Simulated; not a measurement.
# Lu_Ga (+1) in a 54-atom cell of GaN (F-43m), part 2 of 2

Aim: the structure, spin and electronic states of Lu_Ga in GaN (F-43m) with charge +1. The model is a cell of 54 host atoms with 1 Ga taken out and 1 Lu put in.

Plane-wave PAW DFT, r2SCAN; relaxation and single points of a defect supercell at fixed charge in a uniform background.

So far: Set-up; Relaxation, r2SCAN.

### Step 2. Relaxation, r2SCAN (continued)

Level of this step: plane-wave PAW DFT, r2SCAN; relaxation of all atoms of a defect supercell at fixed charge in a uniform background; PAW set soft_1.

Relaxation path:

```
step  energy less that of the first step (eV)  largest force component (eV/Å)
   1                                   0.0000                          4.2202
   2                                  -2.7776                          0.9969
   3                                  -3.2855                          0.1122
   4                                  -3.2824                          0.0809
   5                                  -3.2880                          0.0433
   6                                  -3.2887                          0.0051
   7                                  -3.2887                          0.0029
```

Relaxation step 4 was tried and not accepted.

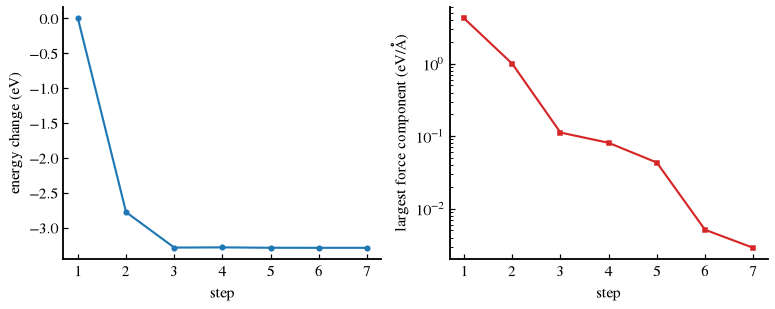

Energy and largest force along the relaxation.

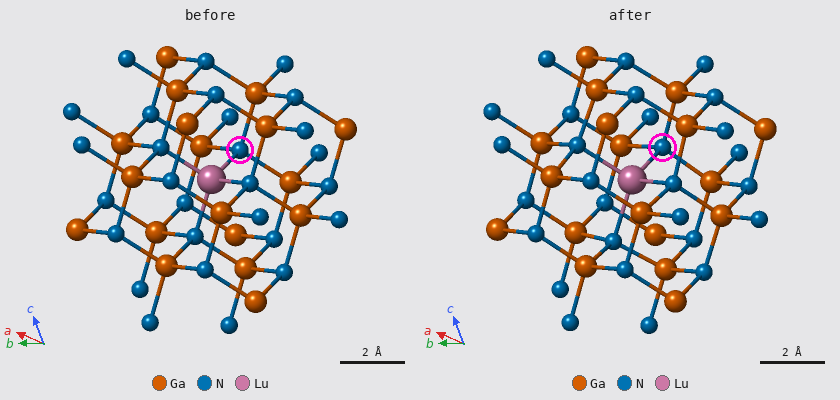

Before and after: the atoms that start within 5 Å of the centre. N30, which moves most, is ringed if it is among them.

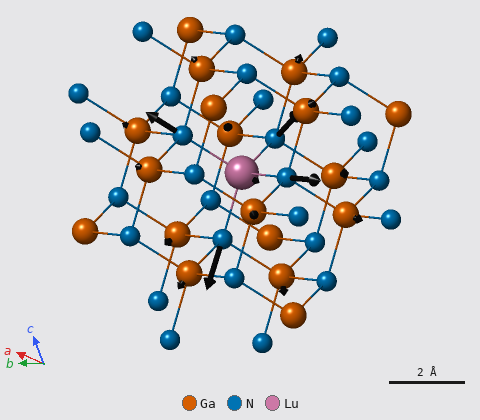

Displacements in the relaxation from the typed sites near the centre, exaggerated, the mean shift taken out; the longest in the cell stands for 0.18 Å.

The atoms that moved most (Å, from the sites as typed, ahead of the random displacement, the mean shift of all atoms taken out):

| atom | dx | dy | dz | length |
| --- | --- | --- | --- | --- |
| N30 | -0.104 | 0.109 | -0.104 | 0.183 |
| N18 | 0.107 | -0.103 | -0.102 | 0.180 |
| N34 | -0.102 | -0.103 | 0.107 | 0.180 |
| N36 | 0.081 | 0.081 | 0.081 | 0.140 |
| Ga29 | -0.027 | 0.008 | -0.027 | 0.038 |
| Ga17 | 0.008 | -0.027 | -0.026 | 0.038 |
| Ga33 | -0.026 | -0.027 | 0.008 | 0.038 |
| Ga25 | 0.000 | 0.028 | -0.021 | 0.036 |

The largest force component ends at 0.0029 eV/Å, within the tolerance of 0.02 eV/Å. The energy fell by 3.29 eV, counted from the randomly displaced start.

Neighbours of Lu35 at the end:

```
atom  distance (Å)
 N36         2.116
 N18         2.119
 N34         2.119
 N30         2.120
Ga29         3.195
Ga17         3.196
Ga33         3.196
Ga25         3.215
Ga47         3.215
Ga13         3.215
Ga51         3.215
 Ga5         3.217
Ga21         3.217
Ga31         3.227
Ga53         3.227
Ga23         3.228
```

### Step 3. Single point on the relaxed structure

This run also reports how far each state near the gap is spread, and the spin density at the nuclei.

File qp1_M1.point/input.yaml:

```yaml
crystal:
  checkpoint: "../qp1_M1.relax.run"
  host: checkpoint
total_charge: 1
basis:
  ecutwfc: 500
  xc_grid: 2
hamiltonian:
  xc: r2scan
  pseudopotentials: { kind: paw, paw: { folder: soft_1 } }
kpoints:
  mp_grid: { grid: [2, 2, 2], shift: [0.5, 0.5, 0.5] }
magnetization:
  spin_polarized: true
  initial_magnetization: 1
  spin_locking: { lock_magnetization: hard }
scf:
  occupations: { method: fixed }
  max_iter: 100
output:
  forces: true
  eigenvalues: true
  charged_corrections:
    epsilon: 6.0
    static_epsilon: 10.56
    defect_position: [0.333333, 0.666667, 0.666667]
  eigenstates: { localisation: true }
  populations: true
  efg: {}
checkpoint:
  read: "../qp1_M1.relax.run"
  write: "../qp1_M1.point.run"
  compress: false
  write_wavefunctions: false
  write_every: 100000
```

On the command line:

```
$ dft run input.yaml --threads 8 --pin off --max-ram 15073MiB --backend cpu --events-out ev --progress --plain --runs-dir out
```

Numbers of over 12 decimals in the logs are rounded to 6 here.

Output:

```text
[...]
crystal.checkpoint: the structure is that of <dir>, a `relax` run, at its step 7: its result, under r2scan at a charge of 1 e; 54 atoms read, 0 with a starting moment; crystal.structure_sha256 for this input is
Lu: projections on atomic orbitals take those of the free atom [Kr 4d10] 4f14 5s2 5p6 5d1 6s2, of charge +0.00 (hamiltonian.pseudopotentials.projection_atoms); the dataset's partial waves leave at most 4.6e-5 of an orbital's norm unspanned inside its sphere
Lu: output.efg is read without spin–orbit coupling, which moves field gradients at and beside such atoms by some per cent and up to a factor of two; PAW files take it under magnetization.noncollinear and magnetization.spin_orbit
[...]
Crystal: 54 atoms, lattice volume = 614.353 Å³
Basis set: ecut = 500 eV, 15593 PW (Γ), exchange–correlation on 144×144×144 points (8 copies of the dense FFT grid, shifted against one another)
Bands: 303, of which v1, the nominal top of the filled ones, is band 249 counted from 1 (248 counted from 0)
Symmetry: 1 space group operations
[...]
k-points: 4 of 8 (time reversal used)
[...]
Stability of the state it starts from, as read at its close in the collinear treatment: not read, because the mixer in use, unlike msr1, does not test its closes by its own steps (another_mixer); its run was given moments
Starting moments: Σ|m| = 1 μB on 54 of 54 sites; this step starts from the density that it was given
[...]
SCF iter   1: F=—  HF=-123726.889139 eV  |F-HF|=—  |Δ(HF+E_count)|=         —  Δρ=4.23e-7 (↑4.09e-7 ↓4.23e-7)  dr2=2.40e-9  dr2_τ=1.13e-11  dr2_m=5.91e-12  M=1.000 μB ∫|m|=1.232 μB  β_m=1.20  ethr=1.53e-12  ⟨swp⟩=3.0  Hψ=5990  notcnv=0
[...]
SCF iter   2: F=-123726.889139 eV  HF=-123726.889139 eV  |F-HF|=4.22e-10  |Δ(HF+E_count)|=  4.37e-10  Δρ=3.24e-7 (↑3.10e-7 ↓3.24e-7)  dr2=1.42e-9  dr2_τ=6.99e-12  dr2_m=1.03e-12  M=1.000 μB ∫|m|=1.232 μB  ethr=1.00e-12  ⟨swp⟩=3.0  Hψ=5526  notcnv=0
SCF 1 converged in 2 iterations: F = -123726.889139 eV  dr2 = 1.42e-9
[...]
this state was not tested for a lower state beside it, because the mixer in use, unlike msr1, does not test its closes by its own steps (another_mixer; see scf.mixing.algorithm and scf.lower_state_search)
SCF converged after 2 iterations
Magnetization: 1.0000 μB (249.0000 up, 248.0000 down)
Absolute magnetization: 1.2337 μB (∫|ρ↑−ρ↓|, with the PAW one-centre terms)
[...]
Per-site moments (μB) at R_I (Å): [(0.00100101, 0.802663), (0.035583, 0.802663), (0.00101633, 0.802678), [... 51 left out ...]
Free energy (F): -123726.889139 eV
[...]
Internal energy: -123726.889139 eV  (E = F + TS)
E sigma→0 (E₀):  -123726.889139 eV
Fermi energy:    9.701636 (↑ 9.632825, ↓ 9.701636) eV
[...]
--- Forces (eV/Å), atoms counted from 1 ---
  atom   1  Ga     0.00039725    -0.00013174     0.00038451
  atom   2  N      0.00054750     0.00005038    -0.00034222
  [... 2 atoms left out ...]
  atom   5  Ga     0.00029964    -0.00022670     0.00080799
  [... 7 atoms left out ...]
  atom  13  Ga     0.00052933     0.00030043     0.00036015
  [... 4 atoms left out ...]
  atom  18  N     -0.00060327     0.00072387    -0.00023455
  [... 4 atoms left out ...]
  atom  23  Ga     0.00012046    -0.00000922    -0.00045864
  [... 6 atoms left out ...]
  atom  30  N      0.00017102    -0.00085386     0.00033082
  atom  31  Ga    -0.00015591     0.00044565    -0.00000204
  [... 2 atoms left out ...]
  atom  34  N     -0.00021857    -0.00003826    -0.00098192
  atom  35  Lu     0.00039146     0.00019079     0.00283101
  atom  36  N     -0.00060304    -0.00053951    -0.00162771
  [... 16 atoms left out ...]
  atom  53  Ga    -0.00048646     0.00024203    -0.00041497
  [... 1 atom left out ...]
  max |Σ_I F_I| component: 3.22e-3 eV/Å
--- PAW observables at the nuclei: V_zz in 10²¹ V/m², potentials from the cell's mean, atoms counted from 1 ---
  [... 8 lines on atoms farther from the defect left out ...]
  atom   5  Ga V_zz =    -1.684554   η = 0.2670   by run symmetry: allowed
            electrostatic potential = -4135.636321 V   contact ρ = 191344.942509 e/Å³   contact ρ_s (e/Å³): all electrons -0.289354, valence -0.286418
  [... 14 lines on atoms farther from the defect left out ...]
  atom  13  Ga V_zz =    -1.692233   η = 0.4252   by run symmetry: allowed
[...]
atom  18  N  V_zz =    -4.482424   η = 0.0814   by run symmetry: allowed
[...]
atom  23  Ga V_zz =    +1.636573   η = 0.7491   by run symmetry: allowed
[...]
atom  30  N  V_zz =    -4.356768   η = 0.0577   by run symmetry: allowed
[...]
atom  31  Ga V_zz =    +1.812313   η = 0.5216   by run symmetry: allowed
[...]
atom  34  N  V_zz =    -4.476366   η = 0.0805   by run symmetry: allowed
[...]
atom  35  Lu V_zz =    +0.352054   η = 0.0981   by run symmetry: allowed
[...]
atom  36  N  V_zz =    -4.987169   η = 0.0518   by run symmetry: allowed
[...]
atom  53  Ga V_zz =    +1.819508   η = 0.5121   by run symmetry: allowed
[...]
--- Charged-cell corrections in eV (Makov–Payne, q = +1.000 e, ε = 6.000 of the electrons, 10.560 with the ions) ---
[...]
E_corr1          = +0.407697  (monopole, q²α_M/2εL)
  F Makov-Payne    = n/a  (the rows are of the electrons' constant alone; dft place-levels tells what screens the charge)
[...]
--- Band table (eV; the first three rows and the last of 8) ---
[...]
[... further k-points left out ...]
--- Löwdin populations: 54 sites ---
  site symbol       q [e]    m [muB]
     0     Ga     12.1501    -0.0059
     1      N      5.7832     0.0469
  [... 2 atoms left out ...]
     4     Ga     12.1559    -0.0067
  [... 7 atoms left out ...]
    12     Ga     12.1560    -0.0068
  [... 4 atoms left out ...]
    17      N      5.7662     0.0635
  [... 4 atoms left out ...]
    22     Ga     12.1554    -0.0035
  [... 6 atoms left out ...]
    29      N      5.7659     0.0658
    30     Ga     12.1555    -0.0037
  [... 2 atoms left out ...]
    33      N      5.7662     0.0635
    34     Lu     24.1018     0.0169
    35      N      5.7779     0.0102
  [... 16 atoms left out ...]
    52     Ga     12.1555    -0.0037
  [... 1 atom left out ...]
  spilling = 0.001610 (of n_electrons = 497.000000)
```

The job ended after 30 s (8 threads of INTEL XEON PLATINUM 8581C at 2.10GHz (Emerald Rapids), shared host; peak memory 8.1 GiB; 3.6 min of CPU time).

States next to the filling edge at the first k-point, on the run's own zero (eigenstates.tsv). The participation number counts the atoms that a state is spread over, of 54; bands count from 0.

```csv
spin,band,energy (eV),occupation,participation,largest share on,share
down,242,9.133,1.00,25.3,N28,0.08
down,243,9.146,1.00,25.0,N16,0.10
down,244,9.170,1.00,9.5,N36,0.28
down,245,9.357,1.00,20.8,N18,0.12
down,246,9.371,1.00,21.2,N30,0.14
down,247,9.702,1.00,35.0,N2,0.04
down,248,9.721,0.00,34.8,N44,0.04
down,249,12.693,0.00,52.8,N8,0.02
down,250,14.237,0.00,43.0,Lu35,0.07
down,251,14.405,0.00,45.1,Lu35,0.06
down,252,14.407,0.00,45.2,Lu35,0.06
up,243,9.052,1.00,24.1,N18,0.09
up,244,9.139,1.00,9.2,N36,0.29
up,245,9.256,1.00,24.5,N30,0.12
up,246,9.267,1.00,25.1,N18,0.09
up,247,9.616,1.00,34.2,N52,0.04
up,248,9.633,1.00,34.1,N22,0.04
up,249,12.667,0.00,52.9,N8,0.02
up,250,14.227,0.00,43.1,Lu35,0.07
up,251,14.397,0.00,44.7,Lu35,0.06
up,252,14.398,0.00,44.7,Lu35,0.06
up,253,14.502,0.00,51.1,N10,0.03
```

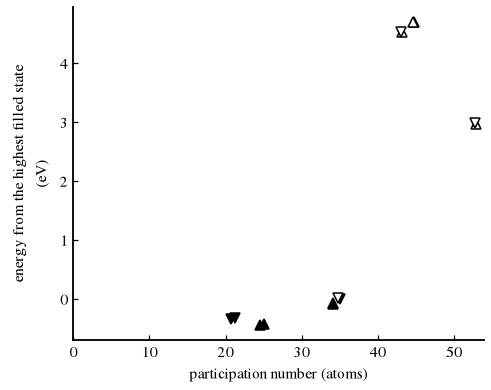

States next to the filling edge at the first k-point: energy against spread. Filled marks are occupied, open marks empty; triangles up and down are the spins.

Löwdin populations of the atoms near the centre, and their excess over far atoms of the same element, which can also hold differences between inequivalent host sites (the log counts sites from 0):

| atom | distance from the centre (Å) | electrons | excess |
| --- | --- | --- | --- |
| Lu35 | 0.03 | 24.102 | - |
| N36 | 2.09 | 5.778 | -0.008 |
| N18 | 2.13 | 5.766 | -0.019 |
| N34 | 2.13 | 5.766 | -0.019 |
| N30 | 2.13 | 5.766 | -0.020 |
| Ga31 | 3.20 | 12.156 | 0.008 |
| Ga23 | 3.21 | 12.155 | 0.008 |
| Ga53 | 3.21 | 12.155 | 0.008 |

The largest moments in the atoms' spheres: N30 0.05, N50 0.05, N42 0.05, N20 0.05, N34 0.05, N18 0.05 μB.

Contact couplings A = (2/3) μ0 ge μB gN μN ρs / (2S h), for each element's most abundant magnetic isotope:

```
atom  isotope  distance from the centre (Å)  contact spin density (e/Å³)  A (MHz)
Ga37     69Ga                          5.51                       -0.355    -56.5
Ga49     69Ga                          5.51                       -0.304    -48.5
Ga47     69Ga                          3.22                       -0.303    -48.3
Ga25     69Ga                          3.21                       -0.302    -48.2
Ga51     69Ga                          3.22                       -0.300    -47.9
Ga41     69Ga                          5.51                       -0.300    -47.8
Ga19     69Ga                          5.51                       -0.300    -47.8
Ga13     69Ga                          3.21                       -0.300    -47.8
 Ga5     69Ga                          3.21                       -0.289    -46.1
Ga21     69Ga                          3.22                       -0.289    -46.1
```

From the caveats of place-levels on the r2SCAN run of this state at a 2×2×2 shifted mesh, each cut to its opening words:

- charge +1 (1 μB): it parts from the run at its places by a charge that spreads by about 2.9 Å along one vector (1.3 Å or more is wide), by its potential at epsilon 6, taken for [...]
- charge +1 (1 μB): a band-filling correction moves a carrier to the host's band edge, which changes its energy by -0.307 eV
- charge +1 (1 μB): its alignment with the host at atomic sites is doubtful: the mean over the far sites moves by +0.0801 eV from their farther parts to their nearer, more than [...]
- charge +1 (1 μB): filled levels lie above empty ones at the fixed electron count
- charge +1 (1 μB): flagged: stability check not made

### Step 4. Results

| Property | Result |
| --- | --- |
| charge | +1 |
| total moment | 1.00 μB, locked in the input |
| energy gained in the first finished relaxation of this state as set up | 3.29 eV, from the randomly displaced start |
| largest displacement from the ideal sites | 0.18 Å |
| neighbours of Lu35 | N 2.12, N 2.12, N 2.12, N 2.12, Ga 3.19, Ga 3.20, Ga 3.20, Ga 3.21, Ga 3.21, Ga 3.22, Ga 3.22, Ga 3.22, Ga 3.22, Ga 3.23 Å |
| move of Lu35 off its site | 0.03 Å |
| states at the filling edge | highest filled above lowest empty |
| largest moment in an atom's sphere | 0.05 μB on N30; 5 others come within a tenth of that |

At charge +1 the cell relaxes by 3.29 eV from its start (a figure that depends in part on that start) in its first finished relaxation; after the last one (r2SCAN) atoms stand up to 0.18 Å from the ideal sites. place-levels (r2SCAN) holds charge +1 at 1 μB, and puts (+1/0) at -0.01 eV (with band filling) above the valence top, with a gap of 2.17 eV. The energy fell by 3.289 eV from the randomly displaced start; against the sites as typed, N30 ends farthest off, by 0.18 Å, once the mean shift is taken out. Against a neutral run at the same places, place-levels reads the difference in charge as wide (2.92 Å where it is widest against the cell, wide from 1.35 Å); the carrier so read can be that of either run. Under r2SCAN at a 2×2×2 shifted mesh, the highest filled level lies above the lowest empty one, over k-points or spin channels, which fixed occupations don't describe. Under r2SCAN at a 2×2×2 shifted mesh, the place-levels run that reads this state adds a band-filling term of -0.31 eV, which it does where it finds carriers beyond a band edge of the host. Under r2SCAN the spin or a carrier reads as spread out; as far as it is, those hyperfine couplings shrink as the cell grows and aren't those of a centre alone. Keep in mind: r2SCAN makes the gap too small and tends to spread out bound carriers; spin–orbit coupling, which can matter with heavy atoms, is left out.

[Logs are printed without paths, hosts, clocks, repeated set-up lines and the standing remarks that a program may print on its own settings, such as how far it seeks lower states.]

[Hosts, paths, dates, database ids (printed as entryN), source tags and the programs' standing remarks are cut or masked in the printed files.]

[A defect's name tells the site on which it was built; relaxed atoms can leave that site.]

[For some hosts the program warned that the k-mesh of the response run may be too coarse for force constants and the static dielectric constant; such warnings are not shown here.]
